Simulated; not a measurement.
**Where K_Al puts its levels in the gap of SrAl2S4 (Cccm)**

Aim: at which Fermi levels does K_Al in SrAl2S4 (Cccm) change its charge? The model is a cell of 56 host atoms with 1 Al taken out and 1 K put in.

Main program and level: unnamed code; place-levels on PBEsol runs: charge-transition levels and formation energies with image-charge correction and potential alignment at the atomic sites.

### 1. The starting structure

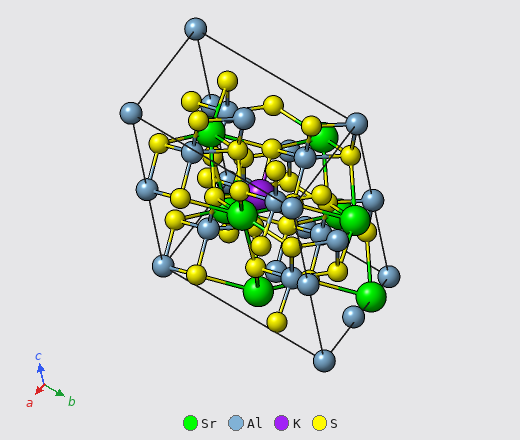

The starting structure, seen slightly off an axis (strontium green, aluminium light blue, potassium purple, sulfur yellow). Bonds to atoms that aren't drawn are left out. Some periodic images of atoms are drawn too.

The cell holds 56 atoms: 8 Sr, 15 Al, 1 K and 32 S. Its edges and angles: a = 14.695 Å, b = 11.978 Å, c = 11.937 Å, α = 75.8°, β = 52.2°, γ = 52.0°. It derives from SrAl2S4 (space group Cccm). Nearest the centre at fractional (0.619, 0.381, 0.620): K12 at 0.00 Å, S31 at 2.25 Å, S54 at 2.27 Å, S48 at 2.27 Å, S28 at 2.29 Å, Al14 at 2.95 Å, Al15 at 2.98 Å, S26 at 3.71 Å.

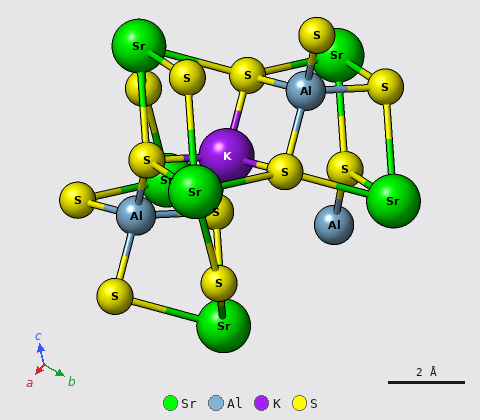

The atoms within 5 Å of the centre.

Known beforehand: the electronic dielectric constant, (5.15, 4.65, 4.64), and the static one, (9.32, 8.46, 7.92), from a response run on this crystal (DFPT, PBEsol) at that run's own cell.

The cell's shortest repeat is 11.8 Å.

### 2. Charge states

Levels follow from differences of total energies between charge states, each relaxed by itself.

Random displacements of about 0.05 Å break the site symmetry at the start, so that the relaxation can reach a distorted minimum if there is one. Forces are taken at one point at (¼, ¼, ¼). The cell holds 2 electrons more than the neutral one, with a uniform background that keeps it neutral on the whole.

The sampling was tested on the host first: at the k-points planned (1x1x1 shifted 0.25 0.25 0.25) its energy lies 0.001 eV an atom from the dense-mesh value, under the bound of 0.02 eV set for this test; that bounds the host's error, not the defect's.

One of the inputs; charge, spin and start change from state to state.

qm2.relax/input.yaml

```yaml
crystal:
  lattice:
    - [0.0, 10.36681709, 10.41477452]
    - [5.91708563, 0.0, 10.41477452]
    - [5.91708563, 10.36681709, 0.0]
  atoms:
    - { symbol: Sr, position: [0.375, 0.875, 0.125] }
    - { symbol: Sr, position: [0.375, 0.875, 0.625] }
    - { symbol: Sr, position: [0.875, 0.375, 0.125] }
    - { symbol: Sr, position: [0.875, 0.375, 0.625] }
[... 1 atom line left out ...]
    - { symbol: Sr, position: [0.125, 0.625, 0.875] }
    - { symbol: Sr, position: [0.625, 0.125, 0.375] }
    - { symbol: Sr, position: [0.625, 0.125, 0.875] }
[... 3 atom lines left out ...]
    - { symbol: Al, position: [0.61860939, 0.38139061, 0.61981368] }
[... 1 atom line left out ...]
    - { symbol: Al, position: [0.38139061, 0.61860939, 0.88018632] }
    - { symbol: Al, position: [0.88139061, 0.11860939, 0.38018632] }
[... 10 atom lines left out ...]
    - { symbol: S, position: [0.32363615, 0.67636385, 0.59106717] }
[... 1 atom line left out ...]
    - { symbol: S, position: [0.82363615, 0.17636385, 0.59106717] }
[... 1 atom line left out ...]
    - { symbol: S, position: [0.17636385, 0.82363615, 0.90893283] }
    - { symbol: S, position: [0.67636385, 0.32363615, 0.40893283] }
    - { symbol: S, position: [0.67636385, 0.32363615, 0.90893283] }
[... 10 atom lines left out ...]
    - { symbol: S, position: [0.91743096, 0.41743096, 0.33256904] }
[... 1 atom line left out ...]
    - { symbol: S, position: [0.08256904, 0.08256904, 0.16743096] }
[... 2 atom lines left out ...]
    - { symbol: S, position: [0.58256904, 0.58256904, 0.66743096] }
[... 3 atom lines left out ...]
    - { symbol: S, position: [0.58256904, 0.08256904, 0.66743096] }
[... 1 atom line left out ...]
    - { symbol: S, position: [0.41743096, 0.41743096, 0.83256904] }
    - { symbol: S, position: [0.91743096, 0.91743096, 0.33256904] }
    - { symbol: S, position: [0.91743096, 0.91743096, 0.83256904] }
  supercell: [1, 1, 1]
  defects: [{ substitution: { at: 11, symbol: K } }]
total_charge: -2
basis:
  ecutwfc: 420
  xc_grid: 2
hamiltonian:
  xc: pbesol
kpoints:
  mp_grid: { grid: [1, 1, 1], shift: [0.25, 0.25, 0.25] }
scf:
  occupations: { method: fixed }
  max_iter: 60
output:
  forces: true
  charged_corrections: { epsilon: [5.15, 4.65, 4.64], static_epsilon: [9.32, 8.46, 7.92] }
relax:
  f_tol: 0.02
  max_steps: 80
  random_displacement: { amplitude: 0.05, seed: 8575 }
checkpoint:
  write: "../qm2.relax.run"
  compress: false
  write_wavefunctions: true
  write_every: 100000
```

Launch:

```
$ dft run input.yaml --threads 4 --pin off --max-ram 7536MiB --backend cpu --events-out ev --progress --plain --runs-dir out
```

The relaxed structure is kept and the sampling changed to a 2×2×2 shifted mesh.

The run of this state that the levels use, under PBEsol:

qm2.point/input.yaml

```yaml
crystal:
  checkpoint: "../qm2.relax.run"
  host: checkpoint
total_charge: -2
basis:
  ecutwfc: 420
  xc_grid: 2
hamiltonian:
  xc: pbesol
kpoints:
  mp_grid: { grid: [2, 2, 2], shift: [0.5, 0.5, 0.5] }
scf:
  occupations: { method: fermi_dirac, width: 0.01 }
  max_iter: 60
output:
  forces: true
  eigenvalues: true
  charged_corrections:
    epsilon: [5.15, 4.65, 4.64]
    static_epsilon: [9.32, 8.46, 7.92]
    defect_position: [0.618609, 0.381391, 0.619814]
  eigenstates: { localisation: true }
  populations: true
checkpoint:
  read: "../qm2.relax.run"
  write: "../qm2.point.run"
  compress: false
  write_wavefunctions: false
  write_every: 100000
```

Relaxations under PBEsol at one point at (¼, ¼, ¼); times on 4 threads of Arm Neoverse V1, shared host:

```
charge  moment (μB)  occupations        outcome  steps  largest displacement against the far atoms (Å)     time
    −2            0        fixed      converged     10                                            0.69     99 s
    −1            1        fixed      converged     13                                            0.95    6 min
     0            0        fixed  not converged      4                                               -  2.1 min
     0            0  fermi-dirac      converged     17                                            1.08  3.7 min
     0            2        fixed      converged     16                                            1.23  7.6 min
```

Single points under PBEsol at a 2×2×2 shifted mesh; times on 4 threads of Arm Neoverse V1, shared host:

```
charge  moment (μB)  occupations    outcome     time
    −2            0  fermi-dirac  converged     81 s
    −1            1  fermi-dirac  converged    3 min
     0            0  fermi-dirac  converged     84 s
     0            2  fermi-dirac  converged  3.6 min
```

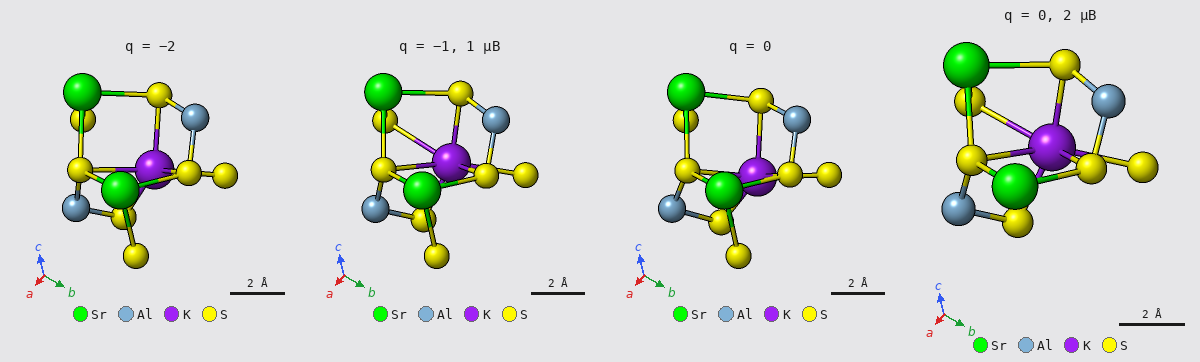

The structures near the centre after relaxation with PBEsol, by charge.

Distances (Å) from K12 to the nearest atoms after relaxation with PBEsol:

```
charge  moment (μB)      1.      2.      3.       4.      5.       6.
    −2            0  S 2.64  S 2.81  S 2.82  Al 3.03  S 3.05   S 3.12
    −1            1  S 2.65  S 2.74  S 2.97   S 3.06  S 3.13  Al 3.17
     0            0  S 2.73  S 2.86  S 2.89   S 3.00  S 3.04  Al 3.22
     0            2  S 2.70  S 2.80  S 3.01   S 3.06  S 3.19   S 3.24
```

### 3. Levels against the band edges, PBEsol

A charged cell interacts with its images and the background, and its potential has another zero than the host's. place-levels removes the first by a point-charge model, screened by the static dielectric constant since the ions have relaxed around the charge, and the second by comparing potentials at atoms far from the defect.

The host is a run of the defect-free crystal in the same cutoffs, grids and k-points, so that basis and sampling errors cancel in part in the differences. Its band edges come from a run of the primitive cell that searches the zone for them. The host is run in a cell of 28 atoms on a matching mesh. Chemical potentials are energies per atom of Al (fcc) and K (bcc), run with the same functional and cutoff.

levels.point.yaml

```yaml
host:
  run: host.point.run
  levels_from: { run: edges.point.run }
states: [qm2.point.run, qm1_M1.point.run, q0.point.run, q0_M2.point.run]
geometry_from:
  qm2.point.run: qm2.relax.run
  qm1_M1.point.run: qm1_M1.relax.run
  q0.point.run: q0.relax_smeared.run
  q0_M2.point.run: q0_M2.relax.run
  host.point.run: host.relax.run
chemical_potentials:
  Al:
    energy: -524.553864
    dataset: <sha256 of the dataset>
  K:
    energy: -1516.029766
    dataset: <sha256 of the dataset>
epsilon: [5.15, 4.65, 4.64]
static_epsilon: [9.32, 8.46, 7.92]
vertical:
  - { from: qm2.point.run, to: qm2.point_neutral.run }
  - { from: qm1_M1.point.run, to: qm1_M1.point_neutral.run }
```

Launch:

```
$ dft place-levels levels.point.yaml -- --threads 4 --pin off --max-ram 7536MiB
```

Numbers of over 12 decimals in the logs are rounded to 6 here.

Output:

```text
[... repeated set-up lines and file paths are left out, and long positions are rounded to six places ...]
(0/-1) 1.023 eV above the valence edge, 2.777 eV under the conduction edge
(-1/-2) 1.431 eV above the valence edge, 2.370 eV under the conduction edge
formation energy of charge 0: +4.272 eV with the Fermi level at the valence edge
formation energy of charge -1: +5.295 eV with the Fermi level at the valence edge
formation energy of charge -2: +6.725 eV with the Fermi level at the valence edge
vertical -2 to 0: no energy, since no alignment is typed
  the change from vertical[0].from (qm2.point.run) to vertical[0].to (qm2.point_neutral.run): by its potential at epsilon [5.15, 4.65, 4.64] it stands at 0.679 0.317 0.729, with an rms radius of about 4.3 Å (2.3 2.3 2.9 Å across the planes of the cell's [...]
vertical -1 to 0: no energy, since no alignment is typed
  the change from vertical[1].from (qm1_M1.point.run) to vertical[1].to (qm1_M1.point_neutral.run): by its potential at epsilon [5.15, 4.65, 4.64] it stands at 0.684 0.330 0.790, with an rms radius of about 4.1 Å (2.3 2.1 2.6 Å across the planes of the cell's [...]
  edges by pbesol of host.levels_from (edges.point.run), its mesh sampled to repeats of 31.24 Å (the valence edge +0.086 eV and the conduction edge -0.172 eV from those of the host's own run), gap 3.800 eV; the host is sampled to repeats of 23.87 Å
  the defect's cells are sampled to repeats of 23.87 Å, like sampling
  charge 0: +0.000 eV for its dipole among its images, +0.000 omitted
  charge -1: -65711.5111 eV with its correction of +0.165 eV, at epsilon [9.32, 8.46, 7.92], aligned at sites: +0.0582 eV, mean over 19 atomic sites at or beyond 5.92 Å from the host's site at [0.6187, 0.3811, 0.6199] by the defect at [0.6186, 0.3814, [...]
  charge -2: -65705.6385 eV with its correction of +0.749 eV, at epsilon [9.32, 8.46, 7.92], aligned at sites: +0.0717 eV, mean over 19 atomic sites at or beyond 5.92 Å from the host's site at [0.6187, 0.3811, 0.6199] by the defect at [0.6186, 0.3814, [...]
  charge 0: states[3] (q0_M2.point.run) stands 0.269 eV higher, with a moment of 2.00 μB against 0.00
  of states[2] (q0.point.run): its displacements don't fall off away from the defect: farther atoms stand 0.049 Å off the host's places. [...]
  of states[1] (qm1_M1.point.run): it parts from the run at its places by a charge that spreads by about 2.6 Å along one vector (1.6 Å or more is wide), by its potential at epsilon [5.15, 4.65, 4.64], taken for that of held ions (one typed too small widens [...]
  of states[0] (qm2.point.run): it parts from the run at its places by a charge that spreads by about 2.9 Å along one vector (1.6 Å or more is wide), by its potential at epsilon [5.15, 4.65, 4.64], taken for that of held ions (one typed too small widens it), [...]
  of states[3] (q0_M2.point.run): its displacements don't fall off away from the defect: farther atoms stand 0.035 Å off the host's places. [...]
  of vertical[0].from (qm2.point.run): its displacements don't fall off away from the defect: farther atoms stand 0.033 Å off the host's places. [...]
  vertical[0].to (qm2.point_neutral.run): levels filled in part (TS 0.017 eV): its energy is of no whole electron's
  of vertical[0].to (qm2.point_neutral.run): its displacements don't fall off away from the defect: farther atoms stand 0.033 Å off the host's places. [...]
  of vertical[1].from (qm1_M1.point.run): its displacements don't fall off away from the defect: farther atoms stand 0.036 Å off the host's places. [...]
  vertical[1].to (qm1_M1.point_neutral.run): levels filled in part (TS 0.001 eV): its energy is of no whole electron's
  of vertical[1].to (qm1_M1.point_neutral.run): its displacements don't fall off away from the defect: farther atoms stand 0.036 Å off the host's places. [...]
```

It took 0.4 s on 4 threads of Arm Neoverse V1, shared host.

Under PBEsol the gap is 3.80 eV, (0/−1) 1.02, (−1/−2) 1.43 eV.

Levels between the charges placed, in eV above the valence top:

```
        gap (eV)  (0/−1)  (−1/−2)
PBEsol      3.80    1.02     1.43
```

Corrections by state:

```
charge  moment (μB)  image terms and alignment (eV)  band filling (eV)                               ε used  over the lowest of its charge, as the program ranks them, band filling apart (eV)
     0          0.0                           0.000                  -                                    -                                                                              0.000
    −1          1.0                           0.165                  -  principal values (7.92, 8.46, 9.32)                                                                              0.000
    −2          0.0                           0.749                  -  principal values (7.92, 8.46, 9.32)                                                                              0.000
     0          2.0                           0.000                  -                                    -                                                                              0.269
```

The charged structures listed were also run neutral, and place-levels reads from each pair, by the potential or the spins, how wide the charge is by which they differ; that can be the carrier of either run.

```
charge  rms radius (Å)  spread where it is widest against the cell (Å)  wide from (Å)  reading
    −1             4.1                                            2.62           1.60     wide
    −2             4.3                                            2.85           1.60     wide
```

The neutral runs of these pairs need not share the spin of the lowest neutral state, and very wide values only mean spread over the cell.

From the program's caveats on the states, each cut to its opening words:

- charge 0: its displacements don't fall off away from the defect: farther atoms stand 0.049 Å off the host's places
- charge −1 (1 μB): it parts from the run at its places by a charge that spreads by about 2.6 Å along one vector (1.6 Å or more is wide), by its potential at epsilon [5.15, 4.65, [...]
- charge −1 (1 μB): its displacements don't fall off away from the defect: farther atoms stand 0.036 Å off the host's places
- charge −2: it parts from the run at its places by a charge that spreads by about 2.9 Å along one vector (1.6 Å or more is wide), by its potential at epsilon [5.15, 4.65, [...]
- charge −2: its displacements don't fall off away from the defect: farther atoms stand 0.033 Å off the host's places
- charge 0 (2 μB): its displacements don't fall off away from the defect: farther atoms stand 0.035 Å off the host's places

Chemical potentials of the elements' reference phases, run alike. Formation energy by charge state (elemental references; gap 3.80 eV):

```
charge  at valence top (eV)  at conduction bottom (eV)  correction included (eV)
     0                 4.27                       4.27                      0.00
    −1                 5.29                       1.49                      0.17
    −2                 6.73                      -0.88                      0.75
```

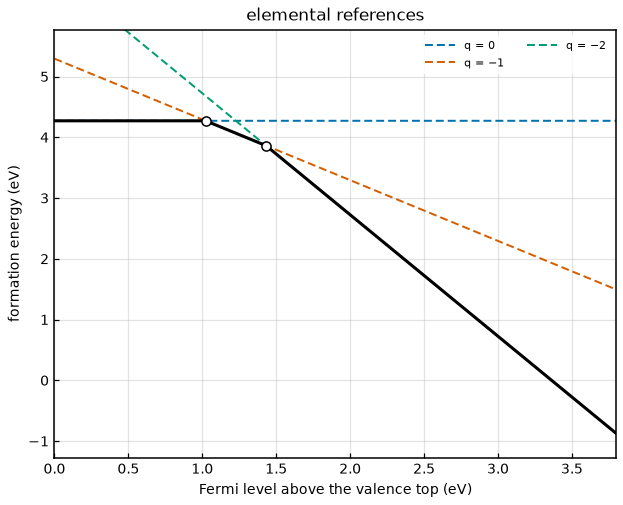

Formation energy against Fermi level; the thick line follows the lowest charge state and circles mark the transition levels.

### 4. Placing the levels, LDA

LDA on the same structure is run to see how far the result rests on the functional, though not on the errors that semilocal functionals share; the sampling changes too, to one point at (¼, ¼, ¼), so differences hold both changes.

qm2.lda/input.yaml

```yaml
crystal:
  checkpoint: "../qm2.relax.run"
  host: checkpoint
total_charge: -2
basis:
  ecutwfc: 420
  xc_grid: 2
hamiltonian:
  xc: lda
kpoints:
  mp_grid: { grid: [1, 1, 1], shift: [0.25, 0.25, 0.25] }
scf:
  occupations: { method: fermi_dirac, width: 0.01 }
  max_iter: 60
output:
  forces: true
  eigenvalues: true
  charged_corrections:
    epsilon: [5.15, 4.65, 4.64]
    static_epsilon: [9.32, 8.46, 7.92]
    defect_position: [0.618609, 0.381391, 0.619814]
checkpoint:
  write: "../qm2.lda.run"
  compress: false
  write_wavefunctions: false
  write_every: 100000
```

Run time: 17 s. Hardware: 4 threads; peak memory 1.7 GiB.

levels.lda.yaml

```yaml
host:
  run: host.lda.run
  levels_from: { run: edges.lda.run }
states: [qm2.lda.run, qm1_M1.lda.run, q0.lda.run, q0_M2.lda.run]
geometry_from:
  qm2.lda.run: qm2.relax.run
  qm1_M1.lda.run: qm1_M1.relax.run
  q0.lda.run: q0.relax_smeared.run
  q0_M2.lda.run: q0_M2.relax.run
  host.lda.run: host.relax.run
chemical_potentials:
  Al:
    energy: -512.883432
    dataset: <sha256 of the dataset>
  K:
    energy: -1496.252767
    dataset: <sha256 of the dataset>
```

Launch:

```
$ dft place-levels levels.lda.yaml -- --threads 4 --pin off --max-ram 7536MiB
```

Output:

```text
(0/-1) 1.033 eV above the valence edge, 2.639 eV under the conduction edge
(-1/-2) 1.390 eV above the valence edge, 2.282 eV under the conduction edge
formation energy of charge 0: +4.013 eV with the Fermi level at the valence edge
formation energy of charge -1: +5.045 eV with the Fermi level at the valence edge
formation energy of charge -2: +6.435 eV with the Fermi level at the valence edge
  edges by lda of host.levels_from (edges.lda.run), its mesh sampled to repeats of 31.24 Å (the valence edge +0.118 eV and the conduction edge -0.170 eV from those of the host's own run), gap 3.672 eV; the host is sampled to repeats of 11.94 Å
[... the lines on each state left out ...]
```

Elapsed: 0.25 s, on 4 threads.

Under LDA the gap is 3.67 eV, (0/−1) 1.03, (−1/−2) 1.39 eV; the stage before (PBEsol, at other k-points) gave a gap of 3.80 eV and levels within 0.04 eV of these.

### 5. What a wrong or other choice does

A choice is tested by changing it alone.

levels.try1.yaml is levels.point.yaml with these lines changed:

```diff
-epsilon: [5.15, 4.65, 4.64]
-static_epsilon: [9.32, 8.46, 7.92]
+epsilon: 6.39
+static_epsilon: 11.37
```

Launch:

```
$ dft place-levels levels.try1.yaml -- --threads 4 --pin off --max-ram 7536MiB
```

Output:

```text
(0/-1) 0.989 eV above the valence edge, 2.811 eV under the conduction edge
(-1/-2) 1.330 eV above the valence edge, 2.471 eV under the conduction edge
formation energy of charge 0: +4.272 eV with the Fermi level at the valence edge
formation energy of charge -1: +5.261 eV with the Fermi level at the valence edge
formation energy of charge -2: +6.590 eV with the Fermi level at the valence edge
vertical -2 to 0: no energy, since no alignment is typed
vertical -1 to 0: no energy, since no alignment is typed
[...]
[... the lines on each state left out ...]
```

The job ended after 0.39 s (4 threads of Arm Neoverse V1, shared host).

The change: single dielectric constants in place of the tensors, a third over their means.

Levels in eV above the valence top; the changed ones are not the defect's:

```
           gap (eV)  (0/−1)  (−1/−2)
  changed      3.80    0.99     1.33
as set up      3.80    1.02     1.43
```

The largest shift is 0.10 eV.

### 6. Cost and result

Levels between neighbouring charges, in eV above each run's own valence top:

```
                                     gap (eV)  (0/−1)  (−1/−2)  CPU time a state at this stage (restarts are quicker than cold starts)
         PBEsol, 2×2×2 shifted mesh      3.80    1.02     1.43                                                                 8.8 min
LDA on PBEsol structures, (¼, ¼, ¼)      3.67    1.03     1.39                                                                 2.2 min
```

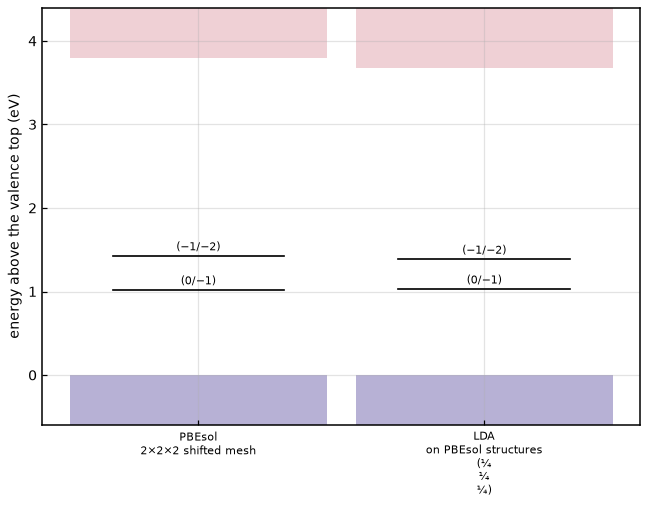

Levels between stable charges at each rung, each against its own band edges (shaded).

### 7. What came out

```json
{
 "gap of the host": "3.80 eV (PBEsol)",
 "level (0/minus 1)": "1.02 eV above the valence top",
 "level (minus 1/minus 2)": "1.43 eV above the valence top",
 "lowest of the charges placed, just above the valence top (0.02 eV)": "0",
 "lowest of the charges placed, just below the conduction bottom (0.02 eV)": "−2",
 "lowest formation energy at mid-gap of the charges run, elemental references": "2.93 eV"
}
```

In words: Of the charges placed (−2, −1 and 0), the lowest changes at 1.02 eV (0/−1) and 1.43 eV (−1/−2) above the valence top, in a gap of 3.80 eV. Charges above 0 and below −2 were not placed, so these runs say nothing of levels that involve them. States placed: 0 at 0 μB and 2 μB; −1 at 1 μB; −2 at 0 μB. Other spin states or structures, where not listed, weren't placed. At charge −1 and 0 the atom put in ends up to 1.2 Å from its starting place, so the name tells the start alone and the levels can join different sites. K is taken at its element; compounds, which aren't counted here, bound the chemical potentials and would shift these formation energies. What this leaves open: PBEsol makes the gap too small and tends to spread out bound carriers.

[Logs are printed without paths, hosts, clocks, repeated set-up lines and the standing remarks that a program may print on its own settings, such as how far it seeks lower states.]

[Hosts, paths, dates, database ids (printed as entryN), source tags and the programs' standing remarks are cut or masked in the printed files.]

[Where a table of states has a column of steps, it counts the stored structures, which are thinned; the runs took as many ionic steps or more.]

[A defect's name tells the site on which it was built; relaxed atoms can leave that site.]

[For some hosts the program warned that the k-mesh of the response run may be too coarse for force constants and the static dielectric constant; such warnings are not shown here.]
